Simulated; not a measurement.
# The crystal structure of Cu₃Au

Auricupride (Cu₃Au), cubic, space group Pm3̄m (No. 221), with a = 3.662 Å. This is the relaxed structure, by PBEsol with D3(BJ) dispersion.

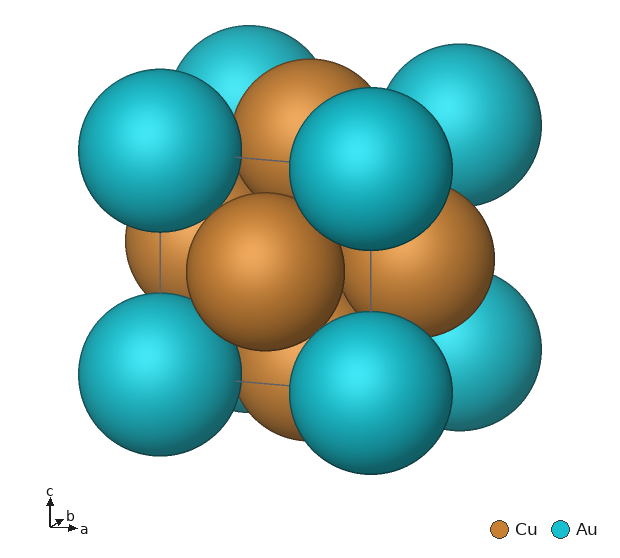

Balls are drawn so that nearest neighbours touch.

Around each Cu lie eight Cu and four Au, at the corners of a regular cuboctahedron, 2.59 Å away. Each Au has twelve Cu neighbours, 2.59 Å away, at the corners of a regular cuboctahedron.

With 1 formula unit in a cell of 49.1 Å³ the density is 13.10 g/cm³.

Measured cost: 16 s on 4 threads of Arm Neoverse V1, shared host (cell relaxation, PBEsol+D3(BJ), Cu3Au, 4 atoms, k-mesh 10×10×10, cutoff 420 eV).
